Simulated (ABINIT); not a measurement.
# Band structure of BeSe

BeSe (space group F4̄3m, No. 216), with a = 5.070 Å. The plot shows bands calculated in ABINIT with the PBE functional (a plane-wave cutoff of 1061 eV). Dots are the computed points. Zero is the top of the valence band.

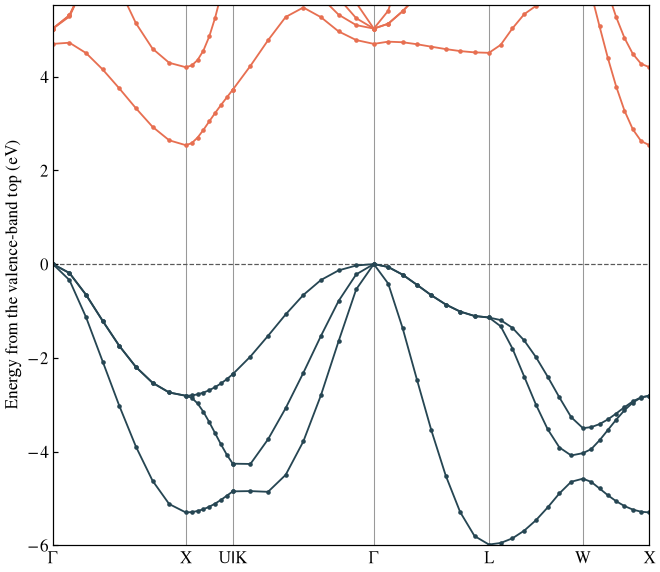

**Where on the path is the highest filled state?** At Γ.

**Where is the bottom of the conduction band?** At X.

**Is the gap on this path direct, and how large is it?** Indirect, 2.54 eV; the smallest vertical gap is 4.70 eV.

PBE as a rule gives too small a gap, so the measured one is probably larger. The run leaves out spin–orbit coupling, which splits some of these bands by up to a few tenths of an eV.

Wall times in the study that this comes from, which may hold more runs than are used here (ABINIT, PBE, BeSe, 2 atoms, cutoff 39 Ha), all on 1 thread of Intel Xeon Platinum 8375C at 2.90GHz (Ice Lake), shared host:

| run | k-mesh | wall time |
| --- | --- | --- |
| SCF | 8×8×8 | 33 s |
| bands | – | 25 s |

Each time is that of one step. Some steps read the files of earlier runs, which need not all be listed here.
